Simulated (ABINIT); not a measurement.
Related calculations, starting from BN (P6_3mc).

The database entry behind the starting cell has ideal inner coordinates that were not refined, so it need not match the best structure at ambient conditions.

```cif
data_structure
_symmetry_space_group_name_H-M 'P 1'
_symmetry_Int_Tables_number 1
_cell_length_a 2.5360
_cell_length_b 2.5360
_cell_length_c 4.1990
_cell_angle_alpha 90.000
_cell_angle_beta 90.000
_cell_angle_gamma 120.000
_cell_volume 23.39
loop_
_atom_site_label
_atom_site_type_symbol
_atom_site_fract_x
_atom_site_fract_y
_atom_site_fract_z
_atom_site_occupancy
B1 B 0.66667 0.33333 0.00000 1
B2 B 0.33333 0.66667 0.50000 1
N3 N 0.66667 0.33333 0.37500 1
N4 N 0.33333 0.66667 0.87500 1
```

The cell and positions come from the Crystallography Open Database and are kept as given unless a step says otherwise. This is not the form that BN usually takes at ambient conditions.

One G0W0 run on PBE (6×6×4 mesh, 136 bands, screening to 244.9 eV, Godby-Needs plasmon pole) corrected all points of the mesh. The rows give the highest filled level at some of them and its correction, each set counted from its own valence top. Program: ABINIT 10.8.3.

```tsv
k point	PBE level (eV)	correction (eV)
(0.333, 0.333, 0.000)	-5.445	-0.589
(0.333, 0.167, 0.250)	-3.042	-0.324
(0.167, 0.167, 0.250)	-2.09	-0.220
(0.000, 0.000, 0.500)	-1.181	-0.142
(0.000, 0.000, 0.250)	-0.3777	-0.047
```

Question: Fit the values against the PBE level by a straight line and predict the withheld point, (0.167, 0.167, 0.500) (PBE level = -3.494). How good is the prediction?

Least squares: the means are x = -2.427 and y = -0.264 eV; Σ(x − x̄)(y − ȳ) = 1.63 and Σ(x − x̄)² = 15.35, so the slope is 0.1062.

correction: -0.007 +0.1062 x eV, with an r.m.s. residual of 0.007 eV. It predicts -0.378 eV; the run gave -0.396 eV, a miss of −0.018 eV, 3 % of the range of the series. The prediction is good.

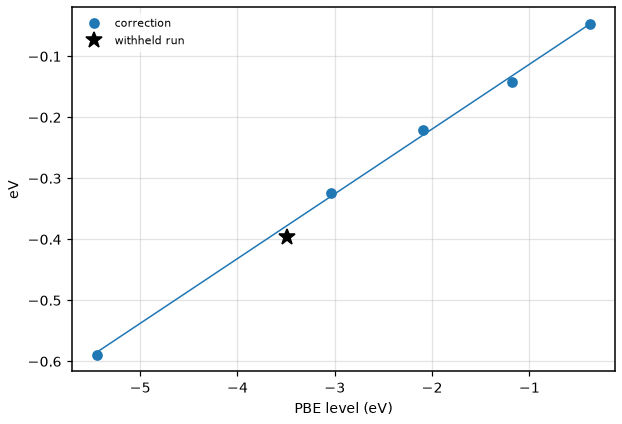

The fit and the withheld run.

A rigid shift has slope zero. Here the highest filled band is stretched by 10.6 %, and over these points the correction spans 0.54 eV.

Limits: not at the basis limit; coarse k mesh.

Measured cost of this study's runs, whether or not they are used above (ABINIT, PBE, BN, 4 atoms, cutoff 36 Ha), all on 8 MPI ranks of Intel Xeon 6975P-C (Granite Rapids), shared host:

| run | k-mesh | bands | screening cutoff | frequencies | wall time |
| --- | --- | --- | --- | --- | --- |
| SCF | 9×9×6 | – | – | – | 4.3 s |
| states at fixed density | 6×6×4 | 144 | – | – | 7.6 s |
| screening | 6×6×4 | 136 | 9 Ha | plasmon pole | 37 s |
| G0W0 self-energy | 6×6×4 | 136 | 9 Ha | plasmon pole | 11 min |

Each time is that of one step. Some steps read the files of earlier runs, which need not all be listed here.

[Paths, hosts, dates, memory and timing lines, banners, echoed tables and standing remarks are left out of the program output.]

[Logs are printed without paths, hosts, clocks, repeated set-up lines and the standing remarks that a program may print on its own settings, such as how far it seeks lower states.]

[Runs of the session that timed out or met a known fault of the program may be left out.]

[Hosts, paths, dates, database ids (printed as entryN), source tags and the programs' standing remarks are cut or masked in the printed files.]

[G0W0 gaps are taken among the corrected bands and points alone; a level outside them can change the order at an edge.]

[Where the unnamed code stands beside ABINIT at settings called matched, ABINIT's density can come from a denser mesh and the files from another edition; pairs whose starting gaps differed by over 0.03 eV were left out, so agreement reads better than it is.]
